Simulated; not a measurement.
# C (Fd-3m):H_i (antibonding, by C), thermodynamic levels from a 128-atom cell

Charge states of H_i (antibonding, by C) in C (Fd-3m), set against the band edges. Model: a cell of 128 host atoms with 1 H put in.

Program: an electronic-structure code. Level of theory: place-levels on PBEsol runs: charge-transition levels and formation energies with image-charge correction and potential alignment at the atomic sites; PAW set soft_1. Results are calculated unless marked as measured.

**What experiment says.**

“Enhanced Electron Emission Performance and Air‐Surface Stability in ScO‐Terminated Diamond for Thermionic Energy Converters” (2024, pmc:11600692) quotes from earlier work for C, diamond (bulk crystal): band gap (experimental band gap used as input) 5.47 eV [Literature experimental gap used as input, no source or temperature given; indirect gap …].

## 1. The structure

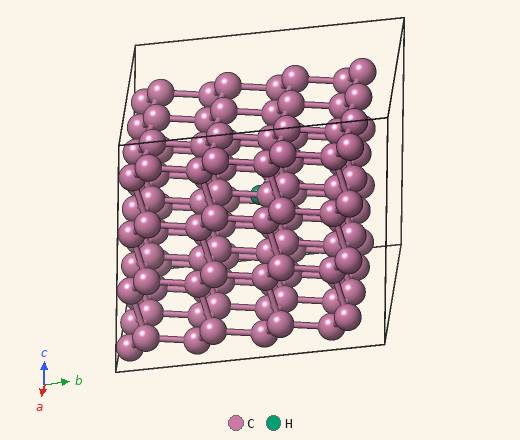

The cell as given, slightly off an axis (carbon pink, hydrogen teal).

The cell holds 129 atoms: 128 C and 1 H. Cell: a = 10.052 Å, b = 10.052 Å, c = 10.052 Å, α = 60.0°, β = 60.0°, γ = 60.0°. It derives from C (space group Fd-3m). Nearest the centre at fractional (0.634, 0.455, 0.455): H129 at 0.00 Å, C85 at 1.10 Å, C86 at 1.57 Å, C84 at 1.57 Å, C78 at 1.57 Å, C117 at 1.74 Å, C115 at 1.74 Å, C109 at 1.74 Å.

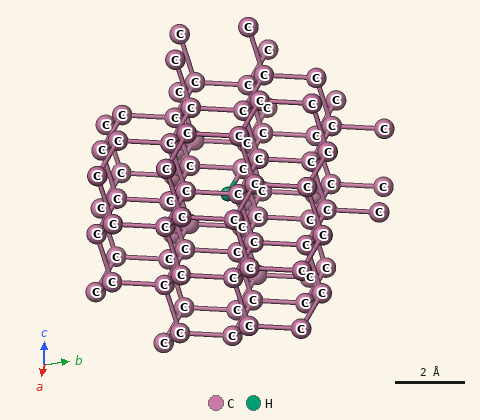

The atoms within 5 Å of the centre.

Known beforehand: the electronic dielectric constant, 5.87, and the static one, 5.87, from a response run on this crystal (DFPT, PBEsol) at that run's own cell.

The cell's shortest repeat is 10.1 Å.

## 2. The runs of each charge state

A transition level is the Fermi level at which two charge states cost the same, so each charge needs its own total energy, at its own relaxed structure.

Each atom starts 0.05 Å or so off its site in a random direction: a symmetric start keeps its symmetry, and would miss off-centre moves and Jahn–Teller distortions. Forces are taken at one point at (¼, ¼, ¼). The cell holds 1 electron more than the neutral one, with a uniform background that keeps it neutral on the whole.

The sampling was tested on the host first: at the k-points planned (1x1x1 shifted 0.25 0.25 0.25) its energy lies 0.034 eV an atom from the dense-mesh value, so the final energies take a denser sampling.

One state's input; the others differ in charge, spin, start and seed, and in occupations where the table says so.

File qm1.relax/input.yaml:

```yaml
crystal:
  lattice:
    - [0.0, 7.10752372, 7.10752372]
    - [7.10752372, 0.0, 7.10752372]
    - [7.10752372, 7.10752372, 0.0]
  atoms:
    - { symbol: C, position: [0.0, 0.0, 0.0] }
    - { symbol: C, position: [0.0625, 0.0625, 0.0625] }
[... 51 atom lines left out ...]
    - { symbol: C, position: [0.3125, 0.5625, 0.5625] }
[... 22 atom lines left out ...]
    - { symbol: C, position: [0.5, 0.25, 0.5] }
    - { symbol: C, position: [0.5625, 0.3125, 0.5625] }
    - { symbol: C, position: [0.5, 0.25, 0.75] }
    - { symbol: C, position: [0.5625, 0.3125, 0.8125] }
[... 2 atom lines left out ...]
    - { symbol: C, position: [0.5, 0.5, 0.25] }
    - { symbol: C, position: [0.5625, 0.5625, 0.3125] }
    - { symbol: C, position: [0.5, 0.5, 0.5] }
    - { symbol: C, position: [0.5625, 0.5625, 0.5625] }
    - { symbol: C, position: [0.5, 0.5, 0.75] }
[... 3 atom lines left out ...]
    - { symbol: C, position: [0.5, 0.75, 0.25] }
    - { symbol: C, position: [0.5625, 0.8125, 0.3125] }
    - { symbol: C, position: [0.5, 0.75, 0.5] }
[... 14 atom lines left out ...]
    - { symbol: C, position: [0.8125, 0.3125, 0.3125] }
    - { symbol: C, position: [0.75, 0.25, 0.5] }
    - { symbol: C, position: [0.8125, 0.3125, 0.5625] }
[... 4 atom lines left out ...]
    - { symbol: C, position: [0.75, 0.5, 0.25] }
    - { symbol: C, position: [0.8125, 0.5625, 0.3125] }
    - { symbol: C, position: [0.75, 0.5, 0.5] }
[... 11 atom lines left out ...]
    - { symbol: H, position: [0.634029, 0.455324, 0.455324] }
  host:
    repeats: [4, 4, 4]
    atoms:
      - { symbol: C, position: [0.0, 0.0, 0.0] }
      - { symbol: C, position: [0.25, 0.25, 0.25] }
total_charge: -1
basis:
  ecutwfc: 420
  xc_grid: 2
hamiltonian:
  xc: pbesol
  pseudopotentials: { kind: paw, paw: { folder: soft_1 }, xc_functional: pbe }
kpoints:
  mp_grid: { grid: [1, 1, 1], shift: [0.25, 0.25, 0.25] }
scf:
  occupations: { method: fixed }
  max_iter: 60
output:
  forces: true
  charged_corrections:
    epsilon: 5.87
    static_epsilon: 5.87
    defect_position: [0.634029, 0.455324, 0.455324]
relax:
  f_tol: 0.02
  max_steps: 80
  random_displacement: { amplitude: 0.05, seed: 636 }
checkpoint:
  write: "../qm1.relax.run"
  compress: false
  write_wavefunctions: true
  write_every: 100000
```

Command:

```sh
> dft run input.yaml --threads 4 --pin off --max-ram 7536MiB --backend cpu --events-out ev --progress --plain --runs-dir out
```

The relaxed structure is kept and the sampling changed to a 2×2×2 shifted mesh.

The run of this state that the levels use, under PBEsol:

File qm1.point/input.yaml:

```yaml
crystal:
  checkpoint: "../qm1.relax.run"
  host: checkpoint
total_charge: -1
basis:
  ecutwfc: 420
  xc_grid: 2
hamiltonian:
  xc: pbesol
  pseudopotentials: { kind: paw, paw: { folder: soft_1 }, xc_functional: pbe }
kpoints:
  mp_grid: { grid: [2, 2, 2], shift: [0.5, 0.5, 0.5] }
scf:
  occupations: { method: fermi_dirac, width: 0.01 }
  max_iter: 60
output:
  forces: true
  eigenvalues: true
  charged_corrections:
    epsilon: 5.87
    static_epsilon: 5.87
    defect_position: [0.634029, 0.455324, 0.455324]
  eigenstates: { localisation: true }
  populations: true
  band_densities: [{ bands: [v1, v1] }, { bands: [c1, c1] }]
  write_density: true
  write_potential: true
  volumetric_format: npy
  elf: true
checkpoint:
  read: "../qm1.relax.run"
  write: "../qm1.point.run"
  compress: false
  write_wavefunctions: false
  write_every: 100000
```

Relaxations under PBEsol at one point at (¼, ¼, ¼); times on 4 threads of Arm Neoverse V2, shared host:

| charge | moment (μB) | occupations | outcome | steps | largest displacement against the far atoms (Å) | time |
| --- | --- | --- | --- | --- | --- | --- |
| −1 | 0 | fixed | converged | 8 | 0.33 | 88 s |
| 0 | 1 | fixed | converged | 6 | 0.44 | 2.4 min |
| +1 | 0 | fixed | converged | 15 | 0.71 | 2.7 min |

Single points under PBEsol at a 2×2×2 shifted mesh; times on 4 threads of Arm Neoverse V2, shared host:

| charge | moment (μB) | occupations | outcome | time |
| --- | --- | --- | --- | --- |
| −1 | 0 | fermi-dirac | converged | 79 s |
| 0 | 1 | fermi-dirac | converged | 3.6 min |
| +1 | 0 | fermi-dirac | converged | 1.8 min |

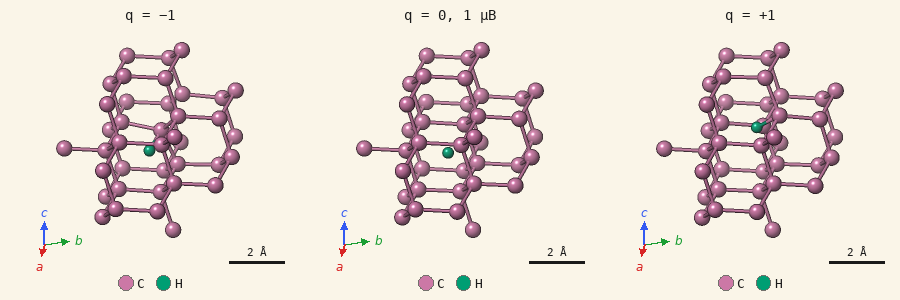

The structures near the centre after relaxation with PBEsol, by charge.

Distances (Å) from H129 to the nearest atoms after relaxation with PBEsol:

| charge | moment (μB) | 1. | 2. | 3. | 4. | 5. | 6. |
| --- | --- | --- | --- | --- | --- | --- | --- |
| −1 | 0 | C 1.11 | C 1.62 | C 1.62 | C 1.63 | C 1.75 | C 1.75 |
| 0 | 1 | C 1.54 | C 1.54 | C 1.54 | C 1.55 | C 1.80 | C 1.80 |
| +1 | 0 | C 1.16 | C 1.16 | C 1.68 | C 1.68 | C 2.06 | C 2.06 |

## 3. place-levels, PBEsol

A charged cell interacts with its images and the background, and its potential has another zero than the host's. place-levels removes the first by a point-charge model, screened by the static dielectric constant since the ions have relaxed around the charge, and the second by comparing potentials at atoms far from the defect.

The host is a run of the defect-free crystal in the same cutoffs, grids and k-points, so that basis and sampling errors cancel in part in the differences. The host is run in a cell of 2 atoms on a matching mesh. Its band edges are searched through the zone by a band path, so the gap is smaller than, or equal to, that on the mesh. Chemical potentials are energies per atom of H (H2 molecule), run with the same functional and cutoff.

File levels.point.yaml:

```yaml
host:
  run: host.point.run
states: [qm1.point.run, q0_M1.point.run, qp1.point.run]
geometry_from:
  qm1.point.run: qm1.relax.run
  q0_M1.point.run: q0_M1.relax.run
  qp1.point.run: qp1.relax.run
  host.point.run: host.relax.run
chemical_potentials:
  H:
    energy: -15.609228
    dataset: "<sha256 of the dataset>"
epsilon: 5.87
static_epsilon: 5.87
vertical:
  - { from: qm1.point.run, to: qm1.point_neutral.run }
  - { from: qp1.point.run, to: qp1.point_neutral.run }
```

Command:

```sh
> dft place-levels levels.point.yaml -- --threads 4 --pin off --max-ram 7536MiB
```

Numbers of over 12 decimals in the logs are rounded to 6 here.

What it wrote:

```text
[... repeated set-up lines and file paths are left out, and long positions are rounded to six places ...]
(+1/0) 2.087 eV above the valence edge, 1.933 eV under the conduction edge
(0/-1) 3.292 eV above the valence edge, 0.728 eV under the conduction edge
formation energy of charge +1: +3.860 eV with the Fermi level at the valence edge
formation energy of charge 0: +5.947 eV with the Fermi level at the valence edge
formation energy of charge -1: +9.239 eV with the Fermi level at the valence edge
vertical -1 to 0: no energy, since no alignment is typed
  the change from vertical[0].from (qm1.point.run) to vertical[0].to (qm1.point_neutral.run): by its potential at epsilon 5.87 it stands at 0.467 0.516 0.516, with an rms radius of about 2.4 Å (2.0 0.9 0.9 Å across the planes of the cell's vectors); [...]
vertical +1 to 0: no energy, since no alignment is typed
  the change from vertical[1].from (qp1.point.run) to vertical[1].to (qp1.point_neutral.run): by its potential at epsilon 5.87 it stands at 0.538 0.526 0.530, with an rms radius of about 1.2 Å (0.7 0.7 0.7 Å across the planes of the cell's vectors); [...]
  edges by pbesol, gap 4.020 eV; the host is sampled to repeats of 20.10 Å
  the defect's cells are sampled to repeats of 20.10 Å, like sampling
  charge +1: -31598.8851 eV with its correction of +0.407 eV, at epsilon 5.87, aligned at sites: +0.0024 eV, mean over 38 atomic sites at or beyond 5.03 Å from the defect at [0.6340, 0.4553, 0.4553], with +0.001775 for the charge's moments and without [...]
  charge 0: +0.000 eV for its dipole among its images, +0.000 omitted
  charge -1: -31566.4384 eV with its correction of +0.333 eV, at epsilon 5.87, aligned at sites: +0.0631 eV, mean over 38 atomic sites at or beyond 5.03 Å from the defect at [0.6340, 0.4553, 0.4553], with +0.009759 for the charge's moments and without [...]
  of states[0] (qm1.point.run): it parts from the run at its places by a charge that spreads by about 2 Å along one vector (1.4 Å or more is wide), by its potential at epsilon 5.87, taken for that of held ions (one typed too small widens it), where the cell [...]
  of vertical[0].from (qm1.point.run): it parts from the run at its places by a charge that spreads by about 2 Å along one vector (1.4 Å or more is wide), by its potential at epsilon 5.87, taken for that of held ions (one typed too small widens it), where the [...]
```

The job ended after 0.46 s (4 threads of Arm Neoverse V2, shared host).

Levels between the charges placed, in eV above the valence top:

|  | gap (eV) | (+1/0) | (0/−1) |
| --- | --- | --- | --- |
| PBEsol | 4.02 | 2.09 | 3.29 |

Corrections by state:

| charge | moment (μB) | image terms and alignment (eV) | band filling (eV) | ε used | over the lowest of its charge, as the program ranks them, band filling apart (eV) |
| --- | --- | --- | --- | --- | --- |
| +1 | 0.0 | 0.407 | - | 5.87 | 0.000 |
| 0 | 1.0 | 0.000 | - | - | 0.000 |
| −1 | 0.0 | 0.333 | - | 5.87 | 0.000 |

The charged structures listed were also run neutral, and place-levels reads from each pair, by the potential or the spins, how wide the charge is by which they differ; that can be the carrier of either run.

| charge | rms radius (Å) | spread where it is widest against the cell (Å) | wide from (Å) | reading |
| --- | --- | --- | --- | --- |
| +1 | 1.2 | 0.73 | 1.42 | narrow |
| −1 | 2.4 | 1.99 | 1.42 | wide |

The neutral runs of these pairs need not share the spin of the lowest neutral state, and very wide values only mean spread over the cell.

From the program's caveats on the states, each cut to its opening words:

- charge −1: it parts from the run at its places by a charge that spreads by about 2 Å along one vector (1.4 Å or more is wide), by its potential at epsilon 5.87, taken for [...]

Chemical potentials of the elements' reference phases, run alike. Formation energy by charge state (elemental references; gap 4.02 eV):

| charge | at valence top (eV) | at conduction bottom (eV) | correction included (eV) |
| --- | --- | --- | --- |
| +1 | 3.86 | 7.88 | 0.41 |
| 0 | 5.95 | 5.95 | 0.00 |
| −1 | 9.24 | 5.22 | 0.33 |

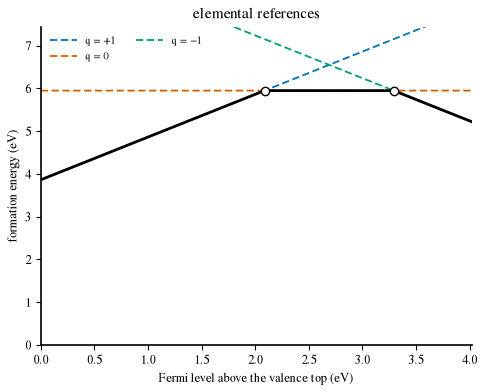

Formation energy against Fermi level; the thick line follows the lowest charge state and circles mark the transition levels.

## 4. The same at the relaxations' own k-points

The relaxations' own energies give the levels at their sampling, for comparison.

File levels.relax_mesh.yaml:

```yaml
host:
  run: host.relax.run
states: [qm1.relax.run, q0_M1.relax.run, qp1.relax.run]
chemical_potentials:
  H:
    energy: -15.609228
    dataset: "<sha256 of the dataset>"
```

Command:

```sh
> dft place-levels levels.relax_mesh.yaml -- --threads 4 --pin off --max-ram 7536MiB
```

What it wrote:

```text
(+1/0) 1.989 eV above the valence edge, 2.022 eV under the conduction edge
(0/-1) 3.138 eV above the valence edge, 0.873 eV under the conduction edge
formation energy of charge +1: +3.856 eV with the Fermi level at the valence edge
formation energy of charge 0: +5.844 eV with the Fermi level at the valence edge
formation energy of charge -1: +8.982 eV with the Fermi level at the valence edge
  edges by pbesol, gap 4.011 eV; the host is sampled to repeats of 10.05 Å
[... the lines on each state left out ...]
```

Wall time 0.15 s (4 threads).

Levels between neighbouring charges, in eV above the valence top:

|  | gap (eV) | (+1/0) | (0/−1) |
| --- | --- | --- | --- |
| one point at (¼, ¼, ¼) | 4.01 | 1.99 | 3.14 |
| a 2×2×2 shifted mesh | 4.02 | 2.09 | 3.29 |

Going from one point at (¼, ¼, ¼) to a 2×2×2 shifted mesh moves the levels that carry no band-filling term by up to 0.15 eV and formation energies against the elements by up to 0.26 eV.

## 5. Results

```json
{"gap of the host": "4.02 eV (PBEsol)", "level (plus 1/0)": "2.09 eV above the valence top", "level (0/minus 1)": "3.29 eV above the valence top", "lowest of the charges placed, just above the valence top (0.02 eV)": "+1", "lowest of the charges placed, just below the conduction bottom (0.02 eV)": "−1", "lowest formation energy at mid-gap of the charges run, elemental references": "5.87 eV"}
```

What this shows: Of the charges placed (−1, 0 and +1), the lowest changes at 2.09 eV (+1/0) and 3.29 eV (0/−1) above the valence top, in a gap of 4.02 eV. Charges above +1 and below −1 were not placed, so these runs say nothing of levels that involve them. States placed: +1 at 0 μB; 0 at 1 μB; −1 at 0 μB. Other spin states or structures, where not listed, weren't placed. H is taken at its element; compounds, which aren't counted here, bound the chemical potentials and would shift these formation energies. Going from one point at (¼, ¼, ¼) to a 2×2×2 shifted mesh moves the levels that carry no band-filling term by up to 0.15 eV and formation energies against the elements by up to 0.26 eV. Keep in mind: PBEsol makes the gap too small and tends to spread out bound carriers; force components of up to 0.27 eV/Å remain in a run at the final settings.

Computed beside measured:

| quantity | measured | PBEsol |
| --- | --- | --- |
| band gap (least gap of the host) (eV) | 5.47 | 4.02 (-1.45 eV) |

Measured values from pmc:11600692 (2024).

**Verdict.** The band gap is off by -1.45 eV: a clear miss. Local and semilocal functionals usually give gaps below the measured ones. Zero-point and thermal motion shift the measured gap.

[Logs are printed without paths, hosts, clocks, repeated set-up lines and the standing remarks that a program may print on its own settings, such as how far it seeks lower states.]

[Hosts, paths, dates, database ids (printed as entryN), source tags and the programs' standing remarks are cut or masked in the printed files.]

[Where a table of states has a column of steps, it counts the stored structures, which are thinned; the runs took as many ionic steps or more.]

[A defect's name tells the site on which it was built; relaxed atoms can leave that site.]

[For some hosts the program warned that the k-mesh of the response run may be too coarse for force constants and the static dielectric constant; such warnings are not shown here.]
